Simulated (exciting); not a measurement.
# X-ray absorption near the Se K edge of CaSe from the Bethe–Salpeter equation

CaSe (space group Fm3̄m, No. 225); a = 5.912 Å. The absorbing Se atom has six Ca at 2.96 Å as nearest neighbours. The all-electron program exciting solved the Bethe–Salpeter equation for the Se K edge on LDA bands, with 25 empty bands on 5 × 5 × 5 k-points and a Lorentzian half width of 1.17 eV. The legend names which part of the interaction between the excited electron and the core hole is kept.

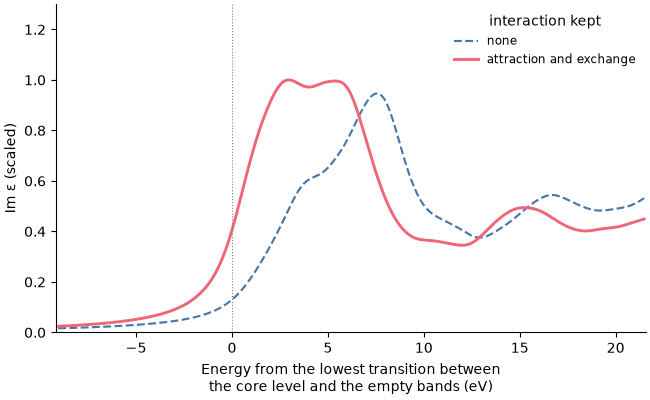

In the range drawn the curve without any interaction is highest at 7.6 eV, the one with the full interaction at 3.0 and 5.4 eV. Of the absorption drawn, the part below 3 eV rises from 11 to 24 %: the attraction between the electron and the hole moves weight down. The first bright line lies within 0.1 eV of the plot's zero. On 125 k-points such energies aren't converged. Leaving out the exchange part of the interaction changes the curve by at most 1 % of its height. Small wiggles at higher energy come partly from the coarse mesh.

Values given without a source come from calculations.

Measured cost of this study's runs, whether or not they are used above (exciting, LDA, LAPW, CaSe, 2 atoms), on shared hosts:

| run | k-mesh | empty bands | hardware | runs | wall time |
| --- | --- | --- | --- | --- | --- |
| SCF | 4×4×4 | – | 4 MPI ranks of Arm Neoverse V2 | 2 | 12 to 72 s each |
| core-level BSE | 5×5×5 | 25 | 4 MPI ranks of Arm Neoverse V2 | 1 | 22 min |
| independent-particle core spectrum, from stored matrix elements | 5×5×5 | 25 | 4 threads of Arm Neoverse V2 | 1 | 1.5 s |
| core-level BSE without exchange, from stored matrix elements | 5×5×5 | 25 | 4 threads of Arm Neoverse V2 | 1 | 2 min |

Each time is that of one step. Some steps read the files of earlier runs, which need not all be listed here.
